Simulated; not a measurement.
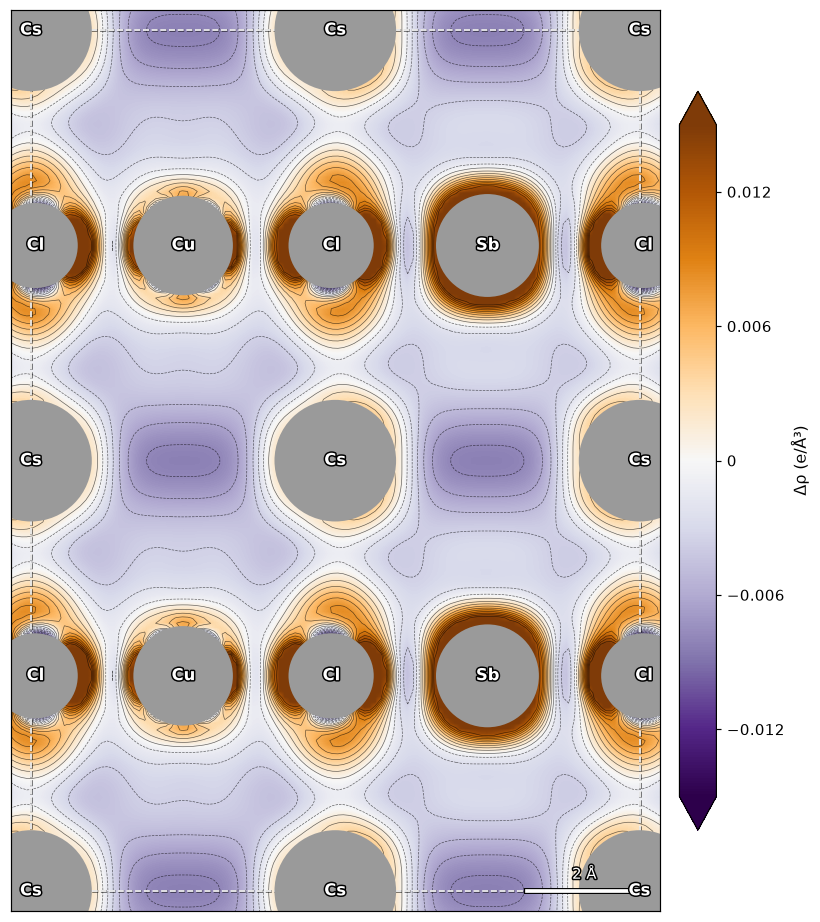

Figure 1: Cs2CuSbCl6. Density of the crystal less the densities of its Cs sublattice and of the rest (Cu, Sb and Cl), each computed alone with the atoms in place (the rest with spin, the Cs sublattice without): a map on the (101) plane of the conventional cell, with grey discs over the atomic cores. Cores are masked to 1.0 Å (Cs), 0.9 Å (Cu), 0.9 Å (Sb) and 0.7 Å (Cl).

Space group Fm-3m; the calculation finds a residual pressure of about −4 GPa at this fixed cell. The cell comes from a database of computed structures, not from a measurement.

All numbers below come from DFT LDA, scalar-relativistic, plane waves, PAW.

In a PAW calculation such maps are meaningful between the atoms, not at the nuclei.

Q: Which way does charge flow, and where does it go?

A: Over the whole cell, outside the masked cores, the largest gain lies at the edge of the masked core of Cl, and the largest loss, 0.008 e/Å³, lies 2.6 Å from a caesium nucleus and 2.6 Å from a chlorine one.
About 0.3 e is rearranged for each Cs atom.
By Bader's partition Cs carries +0.86 e, so it gives electrons to the rest.

Q: How much energy binds the Cs sublattice to the rest, with both frozen?

A: E(crystal) − E(Cs sublattice) − E(rest) is −5.5 eV for each Cs atom (negative: bound). The references are the frozen sublattices, not the elements, so this isn't a formation energy. A moment in a sublattice run without spin would make it less negative.

Run times: 50 s (whole crystal), 62 s (the rest) and 5.7 s (sublattice Cs), on 2 threads of Arm Neoverse N1, on a shared host.
